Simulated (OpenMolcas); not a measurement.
# Multiconfigurational calculation for Ni²⁺

System: Ni²⁺, among 2 point charges of −1.5 e at 1.9 Å, linear (D∞h), whose field is part of the energies.
Method: state-averaged CASSCF, active space 8 electrons in the shell 3d, basis ANO-RCC-VDZP, DKH2 scalar Hamiltonian, spin-orbit coupling by RASSI with atomic mean-field integrals (OpenMolcas).

### Log (extracts)
```
--- SEWARD ---
Basis set label: NI.ANO-RCC...5S4P2D1F.

      Electronic valence basis set:
      ------------------
      Associated Effective Charge  28.000000 au
      Associated Actual Charge     28.000000 au
      Nuclear Model: Point charge

      Shell  nPrim  nBasis  Cartesian Spherical Contaminant
         s      21       5        X
         p      15       4        X
         d      10       2                 X
         f       6       1                 X
                  Relativistic Douglas-Kroll-Hess integrals:
                    - DKH order of Hamiltonian: 2
                    - DKH order of Properties : 0
                  Atomic mean-field integrals
--- RASSCF ---
Wave function specifications:
      -----------------------------

      Number of closed shell electrons          18
      Number of electrons in active shells       8
      Max number of holes in RAS1 space          0
      Max nr of electrons in RAS3 space          0
      Number of inactive orbitals                9
      Number of active orbitals                  5
      Number of secondary orbitals              20
      Spin quantum number                      1.0
      State symmetry                             1
Orbital specifications:
      -----------------------

      Symmetry species                           1   2
                                                ag  au
      Frozen orbitals                            0   0
      Inactive orbitals                          3   6
      Active orbitals                            5   0
      RAS1 orbitals                              0   0
      RAS2 orbitals                              5   0
      RAS3 orbitals                              0   0
      Secondary orbitals                         7  13
      Deleted orbitals                           0   0
      Number of basis functions                 15  19
      Number of CSFs                            10
      Number of root(s) required                10
      Iter CI   SX   CI       RASSCF       Energy    max ROT     max BLB   max BLB  Level Ln srch  Step   QN
          iter iter root      energy       change     param      element    value   shift minimum  type update
 Nr of preliminary CI iterations:   1
      Total energies have been shifted. Add                -1000.00 au
        1   1    7    0  -519.74894814    0.00E+00  -9.81E-02    6  13 1  3.76E-01*  0.00   0.00    SX    NO
        2   1    7    0  -519.78227305   -3.33E-02*  7.30E-02    5  11 2  2.87E-01*  0.06   0.00    SX    NO
        3   1    7    0  -519.79109149   -8.82E-03*  6.77E-02    6  12 2 -2.51E-01*  0.00   0.00    SX    NO
        4   1    7    0  -519.79772866   -6.64E-03* -6.46E-02    5  11 2  2.34E-01*  0.03   0.00    SX    NO
        5   1    7    0  -519.79912072   -1.39E-03*  2.76E-02    6  12 2 -2.29E-01*  0.00   0.51    LS   YES
        6   1    6    0  -519.84022079   -4.11E-02* -4.89E-03    6  12 2 -2.91E-02*  0.00   1.15    QN   YES
        7   1    5    0  -519.84096170   -7.41E-04* -2.35E-03    6  13 1 -2.84E-03*  0.00   0.93    QN   YES
        8   1    5    0  -519.84097461   -1.29E-05* -1.29E-03    6   9 1  8.10E-04*  0.00   1.32    QN   YES
        9   1    4    0  -519.84097632   -1.71E-06*  1.47E-04    5  12 1  1.71E-04*  0.00   1.12    QN   YES
       10   1    3    0  -519.84097637   -4.61E-08*  5.64E-06    4  11 1  2.70E-05   0.00   1.09    QN   YES
       11   1    3    0  -519.84097637   -6.33E-10  -1.47E-06    6  13 1 -2.76E-06   0.00   1.06    QN   YES
      Convergence after 11 iterations
       12   1    3    0  -519.84097637   -6.82E-12  -1.47E-06    6  13 1 -6.61E-07   0.00   1.06    QN   YES
      Natural orbitals and occupation numbers for root  1
      sym 1:   1.826639   1.826639   1.173361   1.173361   2.000000
      Natural orbitals and occupation numbers for root  2
      sym 1:   2.000000   1.173361   1.173361   1.826639   1.826639
      Natural orbitals and occupation numbers for root  3
      sym 1:   1.926271   1.073729   2.000000   1.073729   1.926271
::    RASSCF root number  1 Total energy:  -1519.87941660
::    RASSCF root number  2 Total energy:  -1519.87941660
::    RASSCF root number  3 Total energy:  -1519.87893422
::    RASSCF root number  4 Total energy:  -1519.86944370
::    RASSCF root number  5 Total energy:  -1519.86944370
::    RASSCF root number  6 Total energy:  -1519.85540431
::    RASSCF root number  7 Total energy:  -1519.85540431
::    RASSCF root number  8 Total energy:  -1519.78889030
::    RASSCF root number  9 Total energy:  -1519.78889030
::    RASSCF root number 10 Total energy:  -1519.74451964
--- RASSCF ---
Wave function specifications:
      -----------------------------

      Number of closed shell electrons          18
      Number of electrons in active shells       8
      Max number of holes in RAS1 space          0
      Max nr of electrons in RAS3 space          0
      Number of inactive orbitals                9
      Number of active orbitals                  5
      Number of secondary orbitals              20
      Spin quantum number                      0.0
      State symmetry                             1
Orbital specifications:
      -----------------------

      Symmetry species                           1   2
                                                ag  au
      Frozen orbitals                            0   0
      Inactive orbitals                          3   6
      Active orbitals                            5   0
      RAS1 orbitals                              0   0
      RAS2 orbitals                              5   0
      RAS3 orbitals                              0   0
      Secondary orbitals                         7  13
      Deleted orbitals                           0   0
      Number of basis functions                 15  19
      Number of CSFs                            15
      Number of root(s) required                15
      Iter CI   SX   CI       RASSCF       Energy    max ROT     max BLB   max BLB  Level Ln srch  Step   QN
          iter iter root      energy       change     param      element    value   shift minimum  type update
 Nr of preliminary CI iterations:   1
      Total energies have been shifted. Add                -1000.00 au
        1   1    5    0  -519.75657594    0.00E+00  -3.84E-03    6  13 1 -1.17E-02*  0.00   0.00    SX    NO
        2   1    6    0  -519.75661904   -4.31E-05* -2.76E-03    6  12 2 -1.23E-02*  0.00   0.00    SX    NO
        3   1    6    0  -519.75661055    8.49E-06* -3.19E-03    6  12 2  1.10E-02*  0.00   0.00    SX    NO
        4   1    6    0  -519.75659827    1.23E-05* -3.27E-03    6  12 2 -1.20E-02*  0.00   0.00    SX    NO
        5   1    6    0  -519.75658538    1.29E-05* -2.41E-03    6  12 2  1.26E-02*  0.00   0.49    SX   YES
        6   1    6    0  -519.75669339   -1.08E-04* -7.05E-04    6  12 2 -5.32E-03*  0.00   0.70    QN   YES
        7   1    4    0  -519.75671680   -2.34E-05*  6.41E-06    6  12 2 -3.17E-05   0.00   1.01    QN   YES
        8   1    3    0  -519.75671680   -1.04E-09  -3.91E-06    6   9 1  3.48E-06   0.00   1.05    QN   YES
      Convergence after  8 iterations
        9   1    3    0  -519.75671680   -3.09E-11  -3.91E-06    6   9 1  1.50E-06   0.00   1.05    QN   YES
      Natural orbitals and occupation numbers for root  1
      sym 1:   1.995771   0.300174   1.995771   1.854142   1.854142
      Natural orbitals and occupation numbers for root  2
      sym 1:   1.393920   1.393920   2.000000   1.606080   1.606080
      Natural orbitals and occupation numbers for root  3
      sym 1:   1.393920   1.393920   1.606080   2.000000   1.606080
::    RASSCF root number  1 Total energy:  -1519.80806158
::    RASSCF root number  2 Total energy:  -1519.80614945
::    RASSCF root number  3 Total energy:  -1519.80614945
::    RASSCF root number  4 Total energy:  -1519.80075282
::    RASSCF root number  5 Total energy:  -1519.80075282
::    RASSCF root number  6 Total energy:  -1519.76974182
::    RASSCF root number  7 Total energy:  -1519.76900615
::    RASSCF root number  8 Total energy:  -1519.76900615
::    RASSCF root number  9 Total energy:  -1519.76428355
::    RASSCF root number 10 Total energy:  -1519.76428355
::    RASSCF root number 11 Total energy:  -1519.74237675
::    RASSCF root number 12 Total energy:  -1519.74237675
::    RASSCF root number 13 Total energy:  -1519.71258806
::    RASSCF root number 14 Total energy:  -1519.71258806
::    RASSCF root number 15 Total energy:  -1519.58263503
--- RASSI ---
SPIN-FREE ENERGIES:
  (Shifted by EMIN (a.u.) =      -1519.8794165963)

 SF State       Relative EMIN(au)   Rel lowest level(eV)    D:o, cm**(-1)      L_eff

     1             0.0000000000        0.0000000000              0.0000         2.9
     2             0.0000000000        0.0000000000              0.0000         2.9
     3             0.0004823752        0.0131260974            105.8691         2.9
     4             0.0099729013        0.2713764694           2188.7988         3.0
     5             0.0099729013        0.2713764694           2188.7988         3.0
     6             0.0240122829        0.6534075045           5270.0869         3.0
     7             0.0240122829        0.6534075045           5270.0869         3.0
    11             0.0713550123        1.9416688010          15660.6150         2.9
    12             0.0732671435        1.9937005397          16080.2793         2.1
    13             0.0732671435        1.9937005397          16080.2793         2.1
    14             0.0786637809        2.1405505261          17264.7043         2.8
    15             0.0786637809        2.1405505261          17264.7043         2.8
     8             0.0905262992        2.4633460928          19868.2261         1.2
     9             0.0905262992        2.4633460928          19868.2261         1.2
    16             0.1096747726        2.9844025976          24070.8303         3.3
    17             0.1104104486        3.0044213631          24232.2925         3.4
    18             0.1104104486        3.0044213631          24232.2925         3.4
    19             0.1151330433        3.1329297101          25268.7822         3.9
    20             0.1151330433        3.1329297101          25268.7822         3.9
    10             0.1348969523        3.6707330730          29606.4589         1.1
    21             0.1370398441        3.7290441281          30076.7693         4.0
    22             0.1370398441        3.7290441281          30076.7693         4.0
    23             0.1668285381        4.5396357879          36614.6319         4.0
    24             0.1668285381        4.5396357879          36614.6319         4.0
    25             0.2967815632        8.0758377465          65136.0242         0.1
     Dipole printing threshold changed to   1.00000000E+00
Eigenvalues of complex Hamiltonian:
   -----------------------------------
  (Shifted by EMIN (a.u.) =      -1519.8794165963)

 SO State       Relative EMIN(au)   Rel lowest level(eV)    D:o, cm**(-1)     J-value

     1            -0.0044409361        0.0000000000              0.0000         3.9
     2            -0.0039916020        0.0122270038             98.6174         3.8
     3            -0.0039916020        0.0122270038             98.6174         3.8
     4            -0.0025992558        0.0501146743            404.2021         3.2
     5            -0.0025992558        0.0501146743            404.2021         3.2
     6             0.0015477307        0.1629599245           1314.3604         2.9
     7             0.0034068050        0.2135479156           1722.3801         2.5
     8             0.0034068050        0.2135479156           1722.3801         2.5
     9             0.0060040179        0.2842216772           2292.4024         1.9
    10             0.0064150926        0.2954075917           2382.6229         2.7
    11             0.0064150926        0.2954075917           2382.6229         2.7
    12             0.0104131974        0.4042015630           3260.1055         2.5
    13             0.0104131974        0.4042015630           3260.1055         2.5
    14             0.0137003921        0.4936506900           3981.5613         2.2
    15             0.0137003921        0.4936506900           3981.5613         2.2
    16             0.0192986677        0.6459875282           5210.2408         1.5
    17             0.0192986677        0.6459875282           5210.2408         1.5
    18             0.0244352135        0.7857600616           6337.5823         1.6
    19             0.0244352135        0.7857600616           6337.5823         1.6
    20             0.0286230676        0.8997173764           7256.7100         1.3
    21             0.0286230676        0.8997173764           7256.7100         1.3
    22             0.0714385995        2.0647873509          16653.6331         2.9
    23             0.0728604464        2.1034777762          16965.6924         1.1
    24             0.0728604464        2.1034777762          16965.6924         1.1
    25             0.0782033069        2.2488644189          18138.3148         2.6
    26             0.0782033070        2.2488644189          18138.3148         2.6
    27             0.0899249555        2.5678267248          20710.9193         1.2
    28             0.0899249555        2.5678267248          20710.9193         1.2
    29             0.0907628645        2.5906273899          20894.8190         1.7
    30             0.0907628645        2.5906273900          20894.8190         1.7
    31             0.0916807930        2.6156054985          21096.2811         1.4
    32             0.0920379896        2.6253253116          21174.6767         1.2
    33             0.1098348941        3.1096037557          25080.6457         3.2
    34             0.1107652748        3.1349207026          25284.8407         3.2
    35             0.1107652748        3.1349207026          25284.8407         3.2
    36             0.1152778658        3.2577145591          26275.2399         3.4
    37             0.1152778658        3.2577145591          26275.2399         3.4
    38             0.1351633723        3.7988267565          30639.6041         1.6
    39             0.1351651372        3.7988747834          30639.9915         1.4
    40             0.1351651372        3.7988747834          30639.9915         1.4
    41             0.1371153010        3.8519414445          31068.0030         2.8
Weights of the five most important spin-orbit-free states for each spin-orbit state.

 SO State  Total energy (au)           Spin-free states, spin, and weights
 -------------------------------------------------------------------------------------------------------
    1        -0.004441       3 1.0  0.5406    2 1.0  0.2289    1 1.0  0.2289   11 0.0  0.0014   16 0.0  0.0002
    2        -0.003992       2 1.0  0.5439    3 1.0  0.4161    1 1.0  0.0153    4 1.0  0.0118    5 1.0  0.0118
    3        -0.003992       1 1.0  0.5439    3 1.0  0.4161    2 1.0  0.0153    5 1.0  0.0118    4 1.0  0.0118
    4        -0.002599       1 1.0  0.4636    2 1.0  0.4636    5 1.0  0.0419    4 1.0  0.0290   12 0.0  0.0006
    5        -0.002599       1 1.0  0.4636    2 1.0  0.4636    4 1.0  0.0419    5 1.0  0.0290   13 0.0  0.0006
    6         0.001548       2 1.0  0.5000    1 1.0  0.5000    9 1.0  0.0000    8 1.0  0.0000    3 1.0  0.0000
    7         0.003407       3 1.0  0.5790    2 1.0  0.2145    1 1.0  0.1629    4 1.0  0.0214    5 1.0  0.0214
    8         0.003407       3 1.0  0.5790    1 1.0  0.2145    2 1.0  0.1629    5 1.0  0.0214    4 1.0  0.0214
    9         0.006004       3 1.0  0.4582    2 1.0  0.2687    1 1.0  0.2687   11 0.0  0.0033   16 0.0  0.0010
   10         0.006415       4 1.0  0.4875    5 1.0  0.4875    7 1.0  0.0122    6 1.0  0.0122   22 0.0  0.0003
   11         0.006415       4 1.0  0.4875    5 1.0  0.4875    6 1.0  0.0122    7 1.0  0.0122   21 0.0  0.0003
   12         0.010413       5 1.0  0.9086    2 1.0  0.0356    1 1.0  0.0356    6 1.0  0.0093    7 1.0  0.0093
```

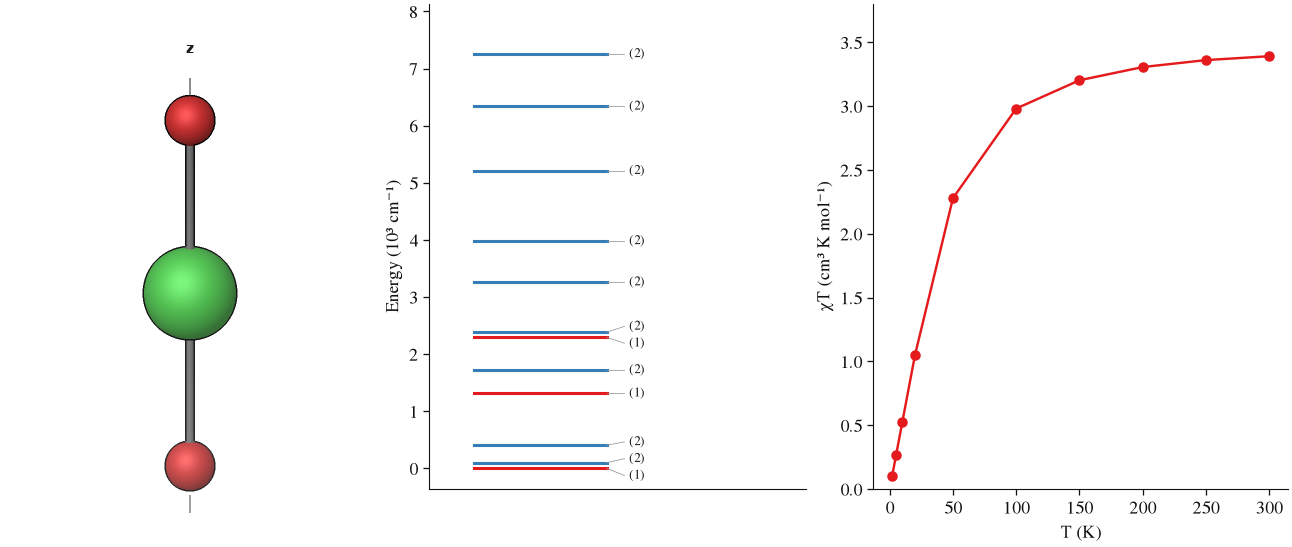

Ni²⁺ (3d⁸) among 2 point charges of −1.5 e at 1.9 Å, arranged as: linear (D∞h), with its levels and susceptibility. Labels give the representation in O, Td, D4 or D3 as the site allows (double group for half-integer spin) where it could be assigned and, in brackets, the degeneracy; spin-free states, where drawn, share the zero of the spin-orbit levels. Powder susceptibility by Van Vleck's formula. The ground level is non-degenerate, 100 % from states of spin multiplicity 3. The next level lies at 99 cm⁻¹. χT is 0.105 cm³ K mol⁻¹ at 2 K and 3.39 at 300 K, an effective moment of 5.21 μB.

### The input
```
&GATEWAY
Coord
1

Ni 0.0 0.0 0.0
Basis=ANO-RCC-VDZP
Group=XYZ
NoMove
AngMom=0.0 0.0 0.0
AMFI
XField
1 Angstrom 0
0.000000 0.000000 1.900000 -1.500000
&SEWARD
&RASSCF
FileOrb=start.orb
Symmetry=1
Spin=3
nActEl=8 0 0
Inactive=3 6
Ras2=5 0
CIRoot=10 10 1
SDav=10
CIMx=300
Iter=120 100
PrWF=0.3
OrbListing=Nothing
MaxOrb=0
>>> COPY $Project.JobIph JOB001
&RASSCF
FileOrb=start.orb
Symmetry=1
Spin=1
nActEl=8 0 0
Inactive=3 6
Ras2=5 0
CIRoot=15 15 1
SDav=15
CIMx=300
Iter=120 100
PrWF=0.3
OrbListing=Nothing
MaxOrb=0
>>> COPY $Project.JobIph JOB002
&RASSI
NrOfJobIphs=2 10 15
1 2 3 4 5 6 7 8 9 10
1 2 3 4 5 6 7 8 9 10 11 12 13 14 15
IphNames
JOB001
JOB002
EJob
SpinOrbit
DIPRint=1.0
SOCoupling=1000.0
Subsets=2
Property=9
'ANGMOM' 1 'ANGMOM' 2 'ANGMOM' 3 'MLTPL  1' 1 'MLTPL  1' 2 'MLTPL  1' 3
'AMFI' 1 'AMFI' 2 'AMFI' 3
SOProperty=3
'ANGMOM' 1 'ANGMOM' 2 'ANGMOM' 3
```

The file start.orb holds starting orbitals from an earlier step. A driver script formed the levels outside the program, from RASSI's spin-orbit matrix and the active-space energies, averaged over the components of each term or state.

Command:
```bash
OMP_NUM_THREADS=1 MOLCAS_MEM=1689 MOLCAS_PROJECT=a pymolcas a.inp > a.log  # once for each step of the input, in one work folder
```

### Key numbers

| quantity | value |
| --- | --- |
| outcome | converged |
| energy of the lowest spin-free term | −1519.87942 hartree |
| energy of the lowest spin-orbit level | −1519.88386 hartree |
| largest spread among components of a term | 0.0 cm⁻¹ |
| hardware | 1 CPU thread, shared host |
| wall time | 7.1 s |

### Remarks

Without dynamic correlation the splittings between terms come out too large, often by 20 to 50 %. To bear in mind: point charges lack covalency, field too small at true ligand charges.
